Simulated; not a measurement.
System: PbSe₂, space group I4/mcm (No. 140), 6 atoms in the primitive cell.

```cif
data_structure
_symmetry_space_group_name_H-M 'I4/mcm'
_symmetry_Int_Tables_number 140
_cell_length_a 6.4773
_cell_length_b 6.4773
_cell_length_c 7.8044
_cell_angle_alpha 90.000
_cell_angle_beta 90.000
_cell_angle_gamma 90.000
_cell_volume 327.43
loop_
_atom_site_label
_atom_site_type_symbol
_atom_site_symmetry_multiplicity
_atom_site_Wyckoff_symbol
_atom_site_fract_x
_atom_site_fract_y
_atom_site_fract_z
_atom_site_occupancy
Pb1 Pb 4 a 0.00000 0.00000 0.75000 1
Se1 Se 8 h 0.37018 0.12982 0.00000 1
```

Level of theory: PBEsol, built-in PAW, spin-orbit coupling, no magnetisation, 6×6×6 k mesh, 420 eV cutoff, Fermi-Dirac smearing of 0.05 eV.

Predict the main features of the band structure. The path is Γ–X–Y–Σ–Γ–Z–Σ1–N–P–Y1–Z|X–P.

A metal: bands cross the Fermi level along this path. The last band that the electron count would fill rises to 0.08 eV above the Fermi level at Z, leaving holes there, and the next band dips to 0.33 eV below it between X and Y, holding electrons: an overlap of 0.40 eV. At Z the nearest levels lie 1.17 eV below and 0.07 eV above the Fermi level.

The bands overlap only a little at an even electron count, and semilocal functionals can close small gaps, so the real material need not be a metal. The PAW data sets were made with another functional. The cell comes from a database of computed structures, and whether it is the stable form of this composition wasn't checked. In reduced coordinates of the cell that was run, X is (0, 0, 0.5), Y is (−0.344, 0.344, 0.5), Σ is (−0.422, 0.422, 0.422), Z is (0.5, 0.5, −0.5), Σ1 is (0.422, 0.578, −0.422), N is (0, 0.5, 0), P is (0.25, 0.25, 0.25) and Y1 is (0.5, 0.5, −0.344).

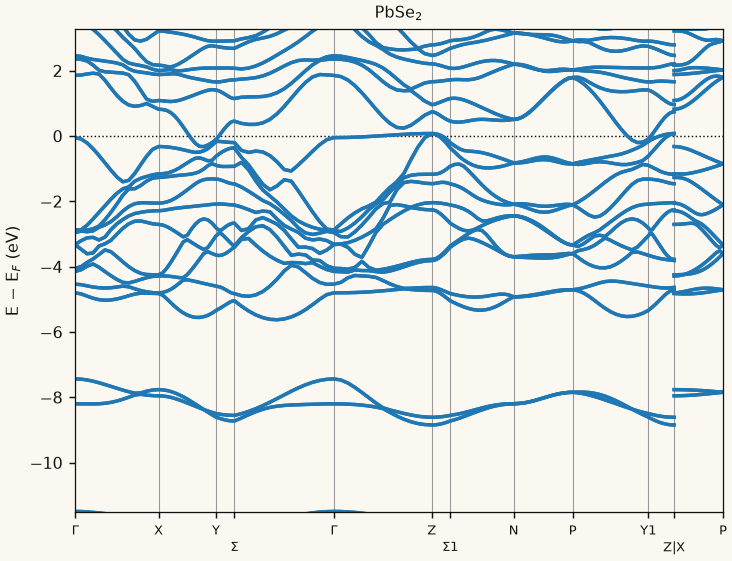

Band structure. Energies are counted from the Fermi level.

The PBEsol band structure with spin-orbit coupling behind this (6 atoms in its input) took 8.6 min of wall time on 2 threads of Arm Neoverse V1, with a peak memory of 2.9 GiB. The command was `dft run input.yaml --threads 2 --pin off --max-ram 5632MiB --backend cpu --events-out ev --progress --plain --runs-dir out`. The host was shared, so the time is rough. The program was a development build.
